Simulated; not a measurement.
**C6H14Cl2O2Sn: single points with varied inputs**

Aim: run C6H14Cl2O2Sn under a spread of inputs, and see what each costs and gives.

Program: an electronic-structure code, Gaussian basis. Level of theory: the settings change from run to run. These are calculated values, not measurements.

### 1 The relaxed structure

The geometry comes from an earlier relaxation with PBE0-D4 in a triple-zeta def2 set; it is a stationary point, not always the lowest conformer. Sn takes a core potential in def2 sets; no spin-orbit term is included.

SMILES `CC(C)[O][Sn]([Cl])([Cl])[O]C(C)C`, 25 atoms, charge 0, spin multiplicity 1.

Atoms are counted from 1 here; the program's logs count them from 0.

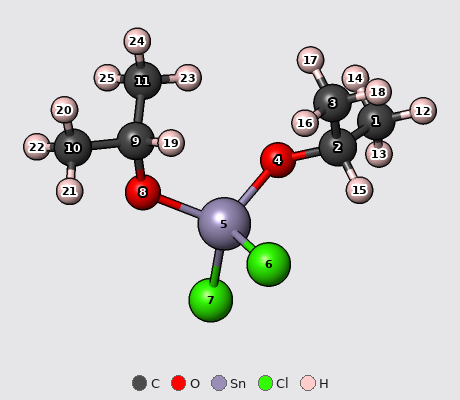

The geometry (carbon dark grey, oxygen red, tin purple, chlorine green, hydrogen pink); atoms are numbered from 1 in the order of the file.

### 2 B3LYP5/def2-TZVPP

This run has high accuracy, the search for lower states set to light.

File in.yaml:

```yaml
crystal:
  periodic: [false, false, false]
  atoms:
    - {symbol: C, position_ang: [-2.310770, -0.662328, -2.693340]}
    - {symbol: C, position_ang: [-1.913398, 0.051091, -1.419521]}
    - {symbol: C, position_ang: [-2.233490, -0.756642, -0.178689]}
    - {symbol: O, position_ang: [-0.506388, 0.288843, -1.501400]}
    - {symbol: Sn, position_ang: [0.371345, 1.764682, -0.608048]}
    - {symbol: Cl, position_ang: [-1.174452, 2.846827, 0.730061]}
    - {symbol: Cl, position_ang: [1.227750, 3.221220, -2.153230]}
    - {symbol: O, position_ang: [1.864724, 1.169162, 0.459589]}
    - {symbol: C, position_ang: [1.674486, 0.176075, 1.473534]}
    - {symbol: C, position_ang: [2.728371, 0.424523, 2.529589]}
    - {symbol: C, position_ang: [1.768308, -1.210413, 0.870895]}
    - {symbol: H, position_ang: [-3.385066, -0.861309, -2.701513]}
    - {symbol: H, position_ang: [-2.061662, -0.056253, -3.565580]}
    - {symbol: H, position_ang: [-1.780244, -1.614270, -2.772213]}
    - {symbol: H, position_ang: [-2.452392, 1.006831, -1.367403]}
    - {symbol: H, position_ang: [-1.946731, -0.215963, 0.727079]}
    - {symbol: H, position_ang: [-1.698230, -1.709175, -0.200747]}
    - {symbol: H, position_ang: [-3.304745, -0.962968, -0.117095]}
    - {symbol: H, position_ang: [0.683858, 0.300530, 1.937526]}
    - {symbol: H, position_ang: [2.635525, -0.300227, 3.341929]}
    - {symbol: H, position_ang: [2.627891, 1.428743, 2.943799]}
    - {symbol: H, position_ang: [3.724612, 0.329815, 2.091056]}
    - {symbol: H, position_ang: [1.011687, -1.353556, 0.096199]}
    - {symbol: H, position_ang: [1.622918, -1.974703, 1.638437]}
    - {symbol: H, position_ang: [2.752993, -1.354536, 0.419787]}
basis:
  gaussian: {orbitals: def2-TZVPP}
hamiltonian: {xc: {name: B3LYP5}}
accuracy: high
scf: {lower_state_search: light}
```

Command:

```console
$ dft run in.yaml --threads 11 --pin off --events-out ev --progress --plain --max-ram 174080MiB --backend cuda --devices 0, --max-vram 75GiB
```

The log of the run:

```text
Functional definition: B3LYP5
  name "B3LYP5"
  cite "Stephens, Devlin, Chabalowski & Frisch, J. Phys. Chem. 98, 11623 (1994) doi:10.1021/j100096a001"
  cite "Becke, Phys. Rev. A 38, 3098 (1988) doi:10.1103/PhysRevA.38.3098"
  cite "Lee, Yang & Parr, Phys. Rev. B 37, 785 (1988) doi:10.1103/PhysRevB.37.785"
  cite "Vosko, Wilk & Nusair, Can. J. Phys. 58, 1200 (1980) doi:10.1139/p80-159"
  parameter a0 = 0.2
  parameter ax = 0.72
  parameter ac = 0.81
  exchange = (1 - a0 - ax)*slater_x + ax*b88_x + a0*exact_x
  correlation = (1 - ac)*vwn5_c + ac*lyp_c
10529 factors; integrals over basis functions are off by at most 2.0e-7 eV
mean field evaluation 1: about -41394.0952 eV, gradient 1.1e2 eV
mean field evaluation 2: about -41327.2278 eV, gradient 2.1e2 eV
mean field evaluation 4: about -41420.0209 eV, gradient 1.3e1 eV
mean field evaluation 8: about -41420.5983 eV, gradient 1.7e0 eV
mean field evaluation 16: about -41420.6044 eV, gradient 5.0e-4 eV
mean field -41420.60440654 eV, -1522.1791360464 hartree, gradient 2.1e-8 eV, S^2 0.000000; 0 other end points of the search recorded, 0 dependent functions left out
reference -41420.60447349 eV, -1522.1791385066 hartree; 61, 61 occupied and 517, 517 virtual orbitals, 10529 factors
Total energy: -41420.60447349 eV, -1522.1791385066 hartree
```

Run time: 10 s. Hardware: 1 × H100 with 11 threads of AMD EPYC 7R13, shared host; peak host memory 2.8 GiB.

### 3 wPBEh/def2-TZVP

This run has a grid of angular degree 47.

in.yaml: that of step 2 with these lines changed.

```diff
@@ -29,5 +29,4 @@
 basis:
-  gaussian: {orbitals: def2-TZVPP}
-hamiltonian: {xc: {name: B3LYP5}}
-accuracy: high
-scf: {lower_state_search: light}
+  gaussian: {orbitals: def2-TZVP, final_grid: {core_spheres: 20, valence_spheres: 16, degree: 47}}
+hamiltonian: {xc: {name: wPBEh}}
+output: {forces: true}
```

The command is unchanged.

The log of the run, shortened:

```text
Functional definition: wPBEh
  name "wPBEh"
  cite "Heyd, Scuseria & Ernzerhof, J. Chem. Phys. 118, 8207 (2003) doi:10.1063/1.1564060"
  cite "Krukau, Vydrov, Izmaylov & Scuseria, J. Chem. Phys. 125, 224106 (2006) doi:10.1063/1.2404663"
  cite "Heyd & Scuseria, J. Chem. Phys. 120, 7274 (2004) doi:10.1063/1.1668634"
  cite "Ernzerhof & Perdew, J. Chem. Phys. 109, 3313 (1998) doi:10.1063/1.476928"
  cite "Perdew, Burke & Ernzerhof, Phys. Rev. Lett. 77, 3865 (1996) doi:10.1103/PhysRevLett.77.3865"
  parent pbe
[...]
2995 factors; their error is unknown
189 factors; integrals over basis functions are off by at most 2.3e-7 eV
[...]
mean field -41411.45593257 eV, -1521.8429358289 hartree, gradient 3.9e-5 eV, S^2 0.000000; 0 other end points of the search recorded, 0 dependent functions left out
[...]
Atom 15 at    -1.946731    -0.215963     0.727079 Å, force    -0.008819    -0.006704    -0.004436 eV/Å
Atom 16 at    -1.698230    -1.709175    -0.200747 Å, force    -0.009249     0.003383     0.000905 eV/Å
Atom 17 at    -3.304745    -0.962968    -0.117095 Å, force     0.005027    -0.001338     0.001773 eV/Å
Atom 18 at     0.683858     0.300530     1.937526 Å, force     0.012075    -0.000378    -0.000102 eV/Å
Atom 19 at     2.635525    -0.300227     3.341929 Å, force     0.002715     0.005438    -0.002512 eV/Å
Atom 20 at     2.627891     1.428743     2.943799 Å, force     0.004831    -0.008072     0.001290 eV/Å
Atom 21 at     3.724612     0.329815     2.091056 Å, force    -0.004594     0.001468     0.005859 eV/Å
Atom 22 at     1.011687    -1.353556     0.096199 Å, force     0.009944    -0.004771     0.004730 eV/Å
Atom 23 at     1.622918    -1.974703     1.638437 Å, force     0.002912     0.000162    -0.004962 eV/Å
Atom 24 at     2.752993    -1.354536     0.419787 Å, force    -0.004271    -0.002393     0.002557 eV/Å
Dipole moment:    -0.266473    -0.443919     0.198285 e Å
```

It took 3.2 s on 1 × H100 with 11 threads of AMD EPYC 7R13, shared host.

Largest force 0.087 eV/Å, dipole 2.66 D.

### 4 r2SCANh/def2-TZVPP

Options: multiplicity 3, restricted open-shell orbitals, D3(BJ) with three-body dispersion.

in.yaml: that of step 3 with these lines changed.

```diff
@@ -29,4 +29,5 @@
 basis:
-  gaussian: {orbitals: def2-TZVP, final_grid: {core_spheres: 20, valence_spheres: 16, degree: 47}}
-hamiltonian: {xc: {name: wPBEh}}
+  gaussian: {orbitals: def2-TZVPP}
+magnetization: {spin_polarized: false, initial_magnetization: 2}
+hamiltonian: {xc: {name: r2SCANh}, dispersion: d3bjatm}
 output: {forces: true}
```

The command is unchanged.

The log of the run, shortened:

```text
Functional definition: r2SCANh
  name "r2SCANh"
  cite "Bursch, Neugebauer, Ehlert & Grimme, J. Chem. Phys. 156, 134105 (2022) doi:10.1063/5.0086040"
  cite "Furness, Kaplan, Ning, Perdew & Sun, J. Phys. Chem. Lett. 11, 8208 (2020) doi:10.1021/acs.jpclett.0c02405"
  cite "Furness, Kaplan, Ning, Perdew & Sun, J. Phys. Chem. Lett. 11, 9248 (2020) doi:10.1021/acs.jpclett.0c03077"
  parent r2scan
[...]
3199 factors; their error is unknown
[...]
mean field -41419.42866546 eV, -1522.1359283585 hartree, gradient 5.4e-6 eV, S^2 2.000000; 12 other end points of the search recorded, 0 dependent functions left out
[...]
reference -41419.42868620 eV, -1522.1359291208 hartree; 62, 60 occupied and 516, 518 virtual orbitals, 3199 factors
Total energy: -41419.68249086 eV, -1522.1452562701 hartree
Atom 0 at    -2.310770    -0.662328    -2.693340 Å, force     0.054949    -0.341608    -0.280805 eV/Å
[...]
Atom 15 at    -1.946731    -0.215963     0.727079 Å, force    -0.012238    -0.001546    -0.152183 eV/Å
Atom 16 at    -1.698230    -1.709175    -0.200747 Å, force    -0.052316     0.072155    -0.019330 eV/Å
Atom 17 at    -3.304745    -0.962968    -0.117095 Å, force     0.067494     0.087666    -0.161720 eV/Å
Atom 18 at     0.683858     0.300530     1.937526 Å, force    -0.010769     0.041192    -0.176887 eV/Å
Atom 19 at     2.635525    -0.300227     3.341929 Å, force    -0.059387     0.012892    -0.080974 eV/Å
Atom 20 at     2.627891     1.428743     2.943799 Å, force    -0.025992    -0.100838    -0.070649 eV/Å
Atom 21 at     3.724612     0.329815     2.091056 Å, force    -0.075550     0.010373     0.061505 eV/Å
Atom 22 at     1.011687    -1.353556     0.096199 Å, force     0.047988     0.108069     0.063822 eV/Å
Atom 23 at     1.622918    -1.974703     1.638437 Å, force     0.032408     0.152165     0.048800 eV/Å
Atom 24 at     2.752993    -1.354536     0.419787 Å, force    -0.095153    -0.015655     0.013609 eV/Å
Dipole moment:    -0.247266    -1.255365     0.343667 e Å
```

It took 17 s on 1 × H100 with 11 threads of AMD EPYC 7R13, shared host; peak host memory 1.7 GiB.

Largest force 4.200 eV/Å, dipole 6.36 D.

### 5 r2SCAN/ANO-RCC-VTZP

Options: charge +1, multiplicity 2, atoms shaken by 0.08 Å, rVV10 dispersion.

File in.yaml:

```yaml
crystal:
  periodic: [false, false, false]
  atoms:
    - {symbol: C, position_ang: [-2.413233, -0.719565, -2.657163]}
    - {symbol: C, position_ang: [-1.787599, 0.022567, -1.314736]}
    - {symbol: C, position_ang: [-2.217140, -0.687499, -0.156628]}
    - {symbol: O, position_ang: [-0.518048, 0.327416, -1.432351]}
    - {symbol: Sn, position_ang: [0.332094, 1.758619, -0.694768]}
    - {symbol: Cl, position_ang: [-1.123013, 2.776917, 0.776411]}
    - {symbol: Cl, position_ang: [1.191148, 3.203314, -2.173876]}
    - {symbol: O, position_ang: [1.853169, 1.260023, 0.472885]}
    - {symbol: C, position_ang: [1.617906, 0.141003, 1.387219]}
    - {symbol: C, position_ang: [2.787829, 0.409134, 2.524578]}
    - {symbol: C, position_ang: [1.792400, -1.219335, 0.794566]}
    - {symbol: H, position_ang: [-3.462681, -0.826567, -2.677249]}
    - {symbol: H, position_ang: [-2.205227, -0.085270, -3.579924]}
    - {symbol: H, position_ang: [-1.873549, -1.559429, -2.798283]}
    - {symbol: H, position_ang: [-2.451751, 0.985105, -1.413811]}
    - {symbol: H, position_ang: [-1.961092, -0.181699, 0.763322]}
    - {symbol: H, position_ang: [-1.612439, -1.839342, -0.115392]}
    - {symbol: H, position_ang: [-3.286558, -0.944173, -0.122978]}
    - {symbol: H, position_ang: [0.615444, 0.269649, 2.004525]}
    - {symbol: H, position_ang: [2.641903, -0.245186, 3.427108]}
    - {symbol: H, position_ang: [2.750454, 1.419348, 2.944998]}
    - {symbol: H, position_ang: [3.587635, 0.375382, 2.016092]}
    - {symbol: H, position_ang: [0.984076, -1.359040, -0.071963]}
    - {symbol: H, position_ang: [1.761424, -1.909819, 1.655936]}
    - {symbol: H, position_ang: [2.736024, -1.285655, 0.443589]}
basis:
  gaussian: {orbitals: ANO-RCC-VTZP}
total_charge: 1
magnetization: {spin_polarized: true, initial_magnetization: 1}
hamiltonian: {xc: {name: r2SCAN}, dispersion: rvv10}
output: {forces: true}
```

Same command.

The log of the run, shortened:

```text
Functional definition: r2SCAN+rVV10
  name "r2SCAN+rVV10"
  cite "Furness, Kaplan, Ning, Perdew & Sun, J. Phys. Chem. Lett. 11, 8208 (2020) doi:10.1021/acs.jpclett.0c02405"
  cite "Furness, Kaplan, Ning, Perdew & Sun, J. Phys. Chem. Lett. 11, 9248 (2020) doi:10.1021/acs.jpclett.0c03077"
  cite "Vydrov & Van Voorhis, J. Chem. Phys. 133, 244103 (2010) doi:10.1063/1.3521275"
  cite "Sabatini, Gorni & de Gironcoli, Phys. Rev. B 87, 041108(R) (2013) doi:10.1103/PhysRevB.87.041108"
  cite "Ning et al., Phys. Rev. B 106, 075422 (2022) doi:10.1103/PhysRevB.106.075422"
  parent "r2scan"
[...]
3816 factors; their error is unknown
[...]
mean field -203727.79006879 eV, -7486.8581933722 hartree, gradient 4.1e-6 eV, S^2 0.755045; 8 other end points of the search recorded, 0 dependent functions left out
[...]
Atom 15 at    -1.961092    -0.181699     0.763322 Å, force     0.241612     0.134485     0.464276 eV/Å
Atom 16 at    -1.612439    -1.839342    -0.115392 Å, force    -1.606134     3.145648     0.026510 eV/Å
Atom 17 at    -3.286558    -0.944173    -0.122978 Å, force     0.406001     0.263902    -0.240673 eV/Å
Atom 18 at     0.615444     0.269649     2.004525 Å, force     1.581161    -0.091676    -1.485895 eV/Å
Atom 19 at     2.641903    -0.245186     3.427108 Å, force     0.256198     0.058087    -1.293362 eV/Å
Atom 20 at     2.750454     1.419348     2.944998 Å, force    -0.495834     0.029281    -0.353338 eV/Å
Atom 21 at     3.587635     0.375382     2.016092 Å, force     6.291001    -0.951963    -3.366400 eV/Å
Atom 22 at     0.984076    -1.359040    -0.071963 Å, force     1.777904    -0.198985     2.019840 eV/Å
Atom 23 at     1.761424    -1.909819     1.655936 Å, force    -0.625212    -0.079855    -0.646236 eV/Å
Atom 24 at     2.736024    -1.285655     0.443589 Å, force     3.076837    -0.391800    -1.712277 eV/Å
Dipole moment:    -0.414764    -1.196508     0.178116 e Å
```

Run time: 35 s. Hardware: 1 × H100 with 11 threads of AMD EPYC 7R13, shared host; peak host memory 2 GiB.

Largest force 7.634 eV/Å, ⟨S²⟩ 0.755.

[end of part 1 of 2]
